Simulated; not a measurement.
Single-point calculation, with input and output: WO₃

System: WO₃ (Pm-3m, 8 atoms in the cell).
Method: DFT PBE, scalar-relativistic, plane waves, PAW, no spin polarisation.

The structure derives from a Materials Project entry. It belongs to a series of runs on one base structure; here: bulk in the cell of the (1 1 0) plane. Figures and captions count atoms from 1; the log counts them from 0 in places.

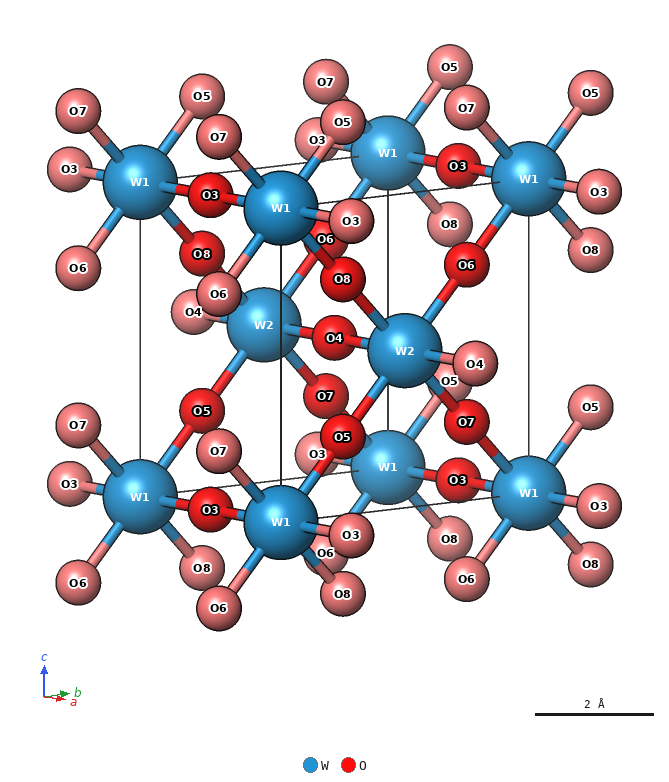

Figure 1. The structure (ball-and-stick view of the cell of the calculation, seen at an oblique angle; neighbours outside the cell are drawn fainter; atoms are numbered from 1 in the order of the input). An atom can appear more than once, as a periodic image.

**The input**
```yaml
crystal:
  lattice:
    - [3.8261309343, 0.0, 0.0]
    - [0.0, 5.4109662586, 0.0]
    - [0.0, 0.0, 5.4109662586]
  atoms:
    - { symbol: W, position: [0.0, 0.0, 0.0] }
    - { symbol: W, position: [0.0, 0.5, 0.5] }
    - { symbol: O, position: [0.5, 0.0, 0.0] }
    - { symbol: O, position: [0.5, 0.5, 0.5] }
    - { symbol: O, position: [0.0, 0.25, 0.25] }
    - { symbol: O, position: [0.0, 0.75, 0.75] }
    - { symbol: O, position: [0.0, 0.75, 0.25] }
    - { symbol: O, position: [0.0, 0.25, 0.75] }
basis:
  ecutwfc: 420
kpoints:
  mp_grid: { grid: [8, 6, 6] }
hamiltonian:
  xc: pbe
scf:
  occupations: { method: gaussian, width: 0.05 }
output:
  forces: true
  stress: true
  eigenvalues: true
```

Hardware: 4 threads of Intel Xeon (Sapphire Rapids), 32 GiB of memory available, shared host.

Run as:
```bash
dft run input.yaml --threads 4 --pin off --max-ram 11264MiB --backend cpu --events-out ev --progress --plain --runs-dir out
```

**Log**
```
Engine: dft, x86_64-unknown-linux-gnu
Pseudopotentials: kind: paw
Pseudopotential: W, paw, valence charge 14, recommended cutoff 420 eV (normal), W.paw
Pseudopotential: O, paw, valence charge 6, recommended cutoff 420 eV (normal), O.paw
Functional definition: PBE
  parameter kappa = 0.804
  parameter beta = 0.06672455060314922
  exchange = pbe_x(kappa = kappa, mu = beta*pi^2/3)
  correlation = pbe_c(beta = beta)
Crystal: 8 atoms, lattice volume = 112.024 Å³
Basis set: ecut = 420 eV, 2137 PW (Γ), exchange–correlation on 54×80×80 points (8 copies of the dense FFT grid, shifted against one another)
Bands: 40, of which v1, the nominal top of the filled ones, is band 32 counted from 1 (31 counted from 0)
Symmetry: 32 space group operations
Space group: Pm-3m (ITA 221), of the structure as read, at distance tolerance 4.8e-5 Å
k-points: 50 of 288
Non-local potential: W, projectors of the file, l = 0: 3, l = 1: 2, l = 2: 2, l = 3: 1
Non-local potential: O, projectors of the file, l = 0: 2, l = 1: 2, l = 2: 1
PAW form: soft (Blöchl's): semilocal exchange-correlation on the pseudo side does not see the compensation charge
PAW one-centre angular grid: W, 590 points (default); XC on 64 Gauss nodes
PAW one-centre angular grid: O, 110 points (default); XC on 64 Gauss nodes
Initial density: superposition of atomic densities (neutral atoms: chi_scale 0, normalization atom), corrected by the library's trained network
Initial wavefunctions: pseudopotential atomic-orbital guess
Functional: x = pbe(κ = 0.804, μ = 0.2195149727645171), c = pbe(β = 0.06672455060314922)
SCF iter   1: F=—  HF=-24176.529593 eV  |F-HF|=—  |Δ(HF+E_count)|=         —  Δρ=3.22e-3  dr2=2.29e-3  ethr=1.77e-3  ⟨swp⟩=5.8  Hψ=8062  notcnv=0  defer=7
preconditioner: auto → Resta (q_TF=auto, 2.485 Å⁻¹)  ε∞=5.8  [insulator: Δε(μ)=0.638 eV  Ē_g=11.120 eV  σ=0.050 eV  W_gap=1.00  n_scr=30 (ndim 8)  ℏωp=24.3 eV  f_vac=0.202  D(μ)=0.00/eV (n_scr^D=0)  ε∞_Penn≈5.8]
SCF iter   2: F=—  HF=-24176.529559 eV  |F-HF|=—  |Δ(HF+E_count)|=   3.41e-5  Δρ=1.71e-3  dr2=6.56e-4  ethr=3.58e-6  ⟨swp⟩=2.0  Hψ=3981  notcnv=0  defer=28
SCF iter   3: F=—  HF=-24176.529503 eV  |F-HF|=—  |Δ(HF+E_count)|=   5.57e-5  Δρ=6.83e-4  dr2=4.40e-4  ethr=1.03e-6  ⟨swp⟩=2.0  Hψ=3106  notcnv=0  defer=4
automatic band count: iteration 3 solves 39 bands in place of 40: the levels show a gap, and the empty bands left out lie too high to hold charge; the band table lists the bands solved (type scf.n_extra_bands for more)
SCF iter   4: F=—  HF=-24176.529410 eV  |F-HF|=—  |Δ(HF+E_count)|=   9.30e-5  Δρ=8.90e-5  dr2=4.35e-6  ethr=6.88e-7  ⟨swp⟩=2.5  Hψ=2995  notcnv=0  defer=4
SCF iter   5: F=—  HF=-24176.528646 eV  |F-HF|=—  |Δ(HF+E_count)|=   7.64e-4  Δρ=3.60e-5  dr2=9.69e-7  ethr=6.80e-9  ⟨swp⟩=2.4  Hψ=3347  notcnv=0  defer=4
SCF iter   6: F=—  HF=-24176.528647 eV  |F-HF|=—  |Δ(HF+E_count)|=   6.20e-7  Δρ=1.66e-5  dr2=2.98e-7  ethr=1.51e-9  ⟨swp⟩=2.0  Hψ=3070  notcnv=0  defer=4
SCF iter   7: F=-24176.528647 eV  HF=-24176.528647 eV  |F-HF|=5.04e-8  |Δ(HF+E_count)|=   2.58e-8  Δρ=8.80e-6  dr2=8.24e-8  ethr=1.56e-10  ⟨swp⟩=8.2  Hψ=7606  notcnv=0
SCF 1 converged in 7 iterations: F = -24176.528647 eV  dr2 = 8.24e-8
  greatest PAW one-centre occupation: 1.000 electrons in one spin orbital (limit 2), on the W atom at site 1 (counted from 0), in its partial waves of l = 0
SCF converged after 7 iterations
Free energy (F): -24176.528647 eV
Harris-Foulkes:  -24176.528647 eV  (|F-HF|=5.04e-8)
Internal energy: -24176.528647 eV  (E = F + TS)
E sigma→0 (E₀):  -24176.528647 eV
Fermi energy:    6.185775 eV
--- Per-component energies (eV) ---
  E_band       = -712.045458
  E_kinetic    = 1937.398349
  E_local      = -5469.074872  (includes V_loc(G=0)·N_el)
  E_nonlocal   = 281.454072
  E_hartree    = 2015.656687
  E_xc         = -969.761327
  E_vxc        = -1032.907045  (∫ρ·V_xc dr)
  E_paw        = -18070.546574  (= ΣΔE_a)
  E_vpaw       = -460.262144  (= ΣTr[D̂ρ^β])
  E_aug_tail   = 0.014728  (compensation charges beyond the density's cutoff)
  E_ewald      = -3901.669711
  E_smearing   = -0.000000  (= −TS)
  E_closure    = 0.000000  (closes the sum)
  Σ components = -24176.528647   (vs F -24176.528647, Δ=0.00e0)
--- Forces (eV/Å), atoms counted from 1 ---
  atom   1  W     -0.00000000     0.00000000     0.00000000
  atom   2  W      0.00000000    -0.00000000    -0.00000000
  atom   3  O     -0.00000000     0.00000000     0.00000000
  atom   4  O      0.00000000     0.00000000    -0.00000000
  atom   5  O      0.00000000     0.00000000     0.00000000
  atom   6  O      0.00000000     0.00000000     0.00000000
  atom   7  O      0.00000000     0.00000000     0.00000000
  atom   8  O      0.00000000     0.00000000     0.00000000
  max |Σ_I F_I| component: 1.90e-29 eV/Å
--- Stress (GPa, compression-positive) ---
        0.003701      -0.000000      -0.000000
       -0.000000       0.005683       0.000000
       -0.000000       0.000000       0.005683
  P = ⅓ Tr σ = 0.0050 GPa (0.050 kbar)
--- Band table (eV; the first three rows and the last of 50) ---
  k-point 0: bands = ["-68.9660", "-68.9656", "-33.2165", "-33.2165", "-33.1517", "-33.1517", "-33.1515", "-33.1448", "-12.4876", "-11.9232", "-11.7056", "-11.7053", "-10.5003", "-10.5003", "-1.1711", "-0.8671", "0.5099", "2.4543", "2.4543", "2.7987", "2.7987", "2.7988", "3.6374", "4.0148", "4.0148", "4.7315", "4.7319", "4.7319", "4.8443", "4.8443", "4.8443", "5.8589", "6.4983", "6.4984", "6.4984", "9.9077", "9.9077", "11.2302", "11.3236"]
  k-point 1: bands = ["-68.9659", "-68.9656", "-33.2123", "-33.2122", "-33.1563", "-33.1562", "-33.1511", "-33.1453", "-12.4155", "-11.9348", "-11.6790", "-11.6382", "-10.6358", "-10.5991", "-0.9169", "-0.5952", "0.6633", "2.4815", "2.5433", "2.5555", "2.5776", "2.7811", "3.6673", "4.0337", "4.0374", "4.1338", "4.3882", "4.6099", "4.6279", "4.6580", "4.7660", "5.7497", "6.8371", "6.9094", "7.1378", "9.7006", "9.7346", "10.9641", "11.5132"]
  k-point 2: bands = ["-68.9659", "-68.9657", "-33.2006", "-33.2004", "-33.1683", "-33.1681", "-33.1499", "-33.1465", "-12.2382", "-11.9754", "-11.5764", "-11.4465", "-10.9686", "-10.8517", "-0.2133", "0.1241", "1.1290", "1.8395", "1.9092", "2.5542", "2.7291", "2.8067", "3.0146", "3.7658", "3.7854", "4.0868", "4.1077", "4.2574", "4.3122", "4.4205", "4.8917", "5.4724", "7.5583", "7.7050", "8.2131", "9.1434", "9.2485", "10.2590", "11.9040"]
  k-point 49: bands = ["-68.9656", "-68.9656", "-33.2165", "-33.2165", "-33.2163", "-33.2163", "-33.1451", "-33.1451", "-11.9236", "-11.9236", "-10.5003", "-10.5003", "-10.4999", "-10.4999", "-1.1709", "-1.1709", "-0.8670", "-0.8670", "0.5100", "0.5100", "2.4543", "2.4543", "2.4546", "2.4546", "3.6369", "3.6369", "4.0143", "4.0143", "4.0144", "4.0144", "5.8590", "5.8590", "9.9077", "9.9077", "9.9079", "9.9079", "11.2304", "11.2304", "12.7623"]
```

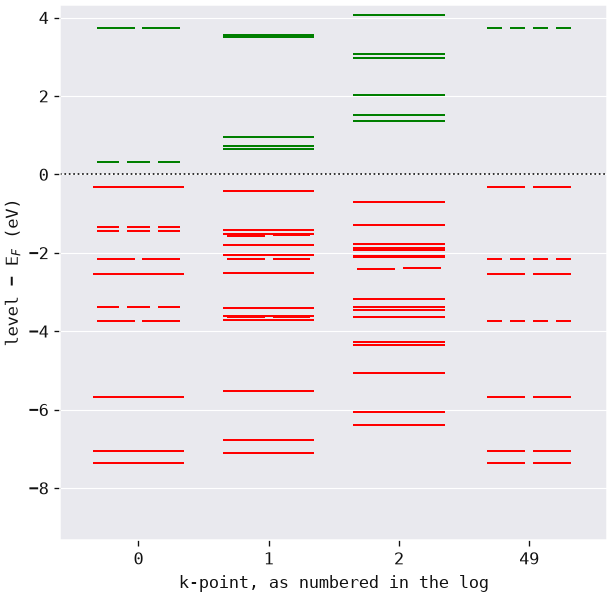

Figure 2. Kohn–Sham levels near the Fermi level (dotted) at the few k-points that the log prints; levels within 0.02 eV of each other stand side by side. Among these points the highest filled and lowest empty levels are 0.64 eV apart, which is the gap on the mesh.

**Summary**

```tsv
quantity	value
outcome	converged
space group (tolerance 0.01 Å)	Pm-3m (221)
electrons treated	64
free energy	−24176.5286 eV
Fermi energy	6.186 eV
gap on the k-point mesh	0.63 eV
pressure	0.01 GPa
largest force (length of the vector)	under 0.001 eV/Å
wall time	1.9 s (CPU time 7.2 s)
peak memory	0.58 GiB
```

Spin–orbit coupling is left out, which matters for W.
